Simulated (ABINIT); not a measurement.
# HfS₂: electron bands

HfS₂ (space group P3̄m1, No. 164), a = 3.640 Å and c = 6.056 Å. The bands below were calculated in ABINIT with the PBE functional (a plane-wave cutoff of 680 eV). Dots are the computed points. Zero is the top of the valence band.

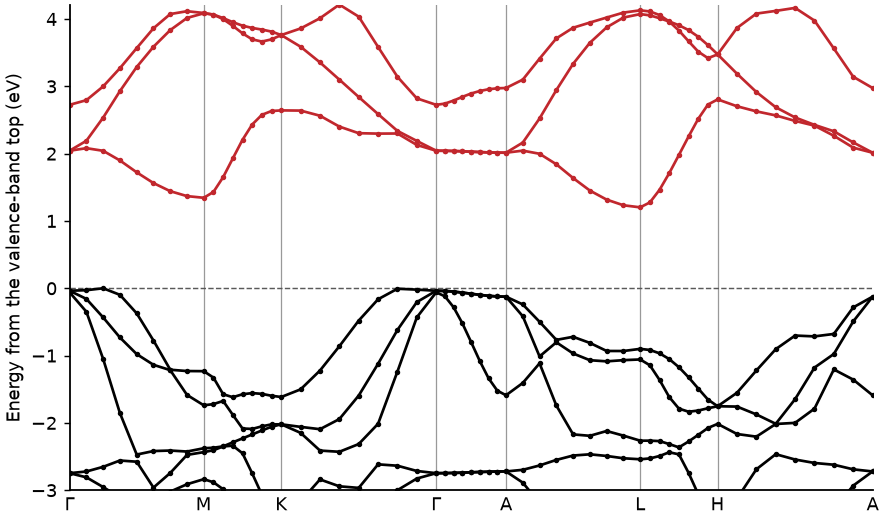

## Read from the plot

1. Where on the path is the highest filled state?
2. Where does the lowest empty state lie?
3. Is the gap on this path direct, and how large is it?

## Answers

1. Between Γ and M (about 25 % of the way from Γ). Another maximum, between Γ and K (about 25 % of the way from Γ), lies only 7 meV lower.
2. At L.
3. Indirect, 1.20 eV; the smallest vertical gap is 2.00 eV.

PBE as a rule gives too small a gap, so the measured one is probably larger. The run leaves out spin–orbit coupling, which for Hf splits and shifts bands noticeably.

Measured cost of this study's runs, whether or not they are used above (ABINIT, PBE, HfS2, 3 atoms, cutoff 25 Ha), all on 4 MPI ranks of Arm Neoverse V1, shared host:

| run | k-mesh | wall time |
| --- | --- | --- |
| SCF | 6×6×4 | 12 s |
| bands | – | 18 s |

Each time is that of one step. Some steps read the files of earlier runs, which need not all be listed here.
